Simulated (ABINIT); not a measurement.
System: BaC₂, space group I4/mmm (No. 139).

Starting cell:
```
CELL_PARAMETERS angstrom
-2.20352 2.20352 3.63449
2.20352 -2.20352 3.63449
2.20352 2.20352 -3.63449
ATOMIC_POSITIONS crystal
Ba 0.00000 0.00000 0.00000
C 0.41299 0.41299 0.00000
C 0.58701 0.58701 0.00000
```

Method: Born effective charges by linear response at the zone centre, in units of the proton charge, Cartesian axes of the given cell; plane-wave DFT, no spin polarisation (ABINIT 10.8.3). Level: PBEsol.

```
         setting                                    value
          k mesh                                    6×6×6
     occupations                                    fixed
      potentials  PseudoDojo NC SR PBEsol v0.4.1 standard
     wave cutoff                                  1007 eV
program settings                     cutoff over hint 0.9
```

Describe the result: the mean Born effective charge of each atom. The cases: Ba; C 1; C 2.

The largest in size is that of Ba, 2.49 e, and the charges add up to 0.00 e. The diagonal components of each atom differ by at most 0.08 e. The Born charge xx, in e, is 2.521 for Ba, −1.261 for C 1 and −1.261 for C 2. The Born charge zz, in e, is 2.438 for Ba, −1.219 for C 1 and −1.219 for C 2.

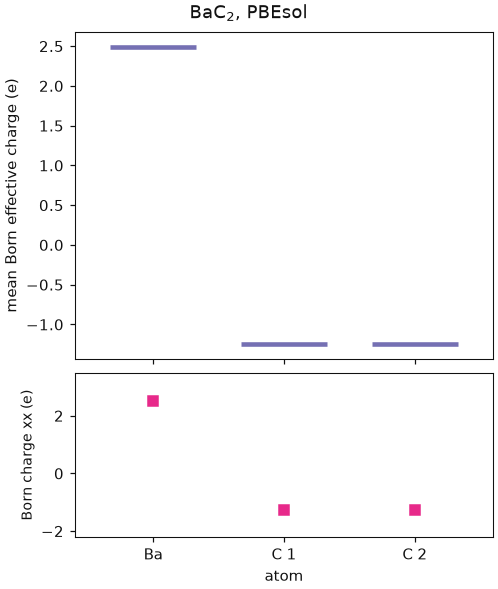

Note: atoms not at rest; dojo041 ba apart from other sets; spin-orbit coupling left out, heavy elements; this release of the barium file is off.

Time and hardware: the PBEsol phonon run behind this took 3.6 min of wall time on 4 MPI ranks of Intel Xeon 6975P-C (Granite Rapids). The host was shared with other jobs, which can slow a run.
